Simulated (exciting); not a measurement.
# The C K edge of C₃N₄, electron and core hole interacting

C₃N₄, trigonal, space group R3m (No. 160), with a = 4.784 Å and c = 10.707 Å. The absorbing C atom has three N at 1.33 to 1.46 Å as nearest neighbours. The C K edge comes from the Bethe–Salpeter equation on LDA bands in exciting, an all-electron program, with 26 empty bands on 3 × 3 × 3 k-points and a Lorentzian half width of 0.45 eV. The curves differ in how much of the interaction between the excited electron and the core hole they keep.

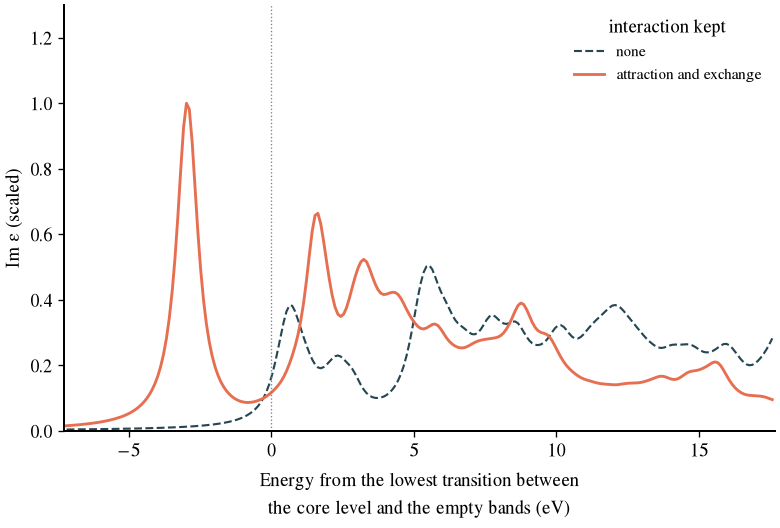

In the range drawn the curve without any interaction is highest at 5.5 eV, the one with the full interaction at −2.9 eV. Of the absorption drawn, the part below 3 eV rises from 18 to 41 %: the attraction between the electron and the hole moves weight down. The maximum at −2.9 eV lies under the onset: there the electron is bound to the core hole. On 27 k-points such energies aren't converged. Small wiggles at higher energy come partly from the coarse mesh. Absolute edge energies aren't given, since Kohn–Sham levels miss them by far. Whether C₃N₄ takes this structure at room conditions isn't tested here.

Values given without a source come from calculations.

Measured cost of this study's runs, whether or not they are used above (exciting, LDA, LAPW, C3N4, 7 atoms), on shared hosts:

| run | k-mesh | empty bands | hardware | runs | wall time |
| --- | --- | --- | --- | --- | --- |
| SCF | 4×4×4 | – | 2 MPI ranks of Arm Neoverse V1 | 2 | 7.7 to 8.2 min each |
| core-level BSE | 3×3×3 | 26 | 2 MPI ranks of Arm Neoverse V1 | 1 | 16 min |
| independent-particle core spectrum, from stored matrix elements | 3×3×3 | 26 | 2 threads of Arm Neoverse V1 | 1 | 1.5 s |

Each time is that of one step. Some steps read the files of earlier runs, which need not all be listed here.
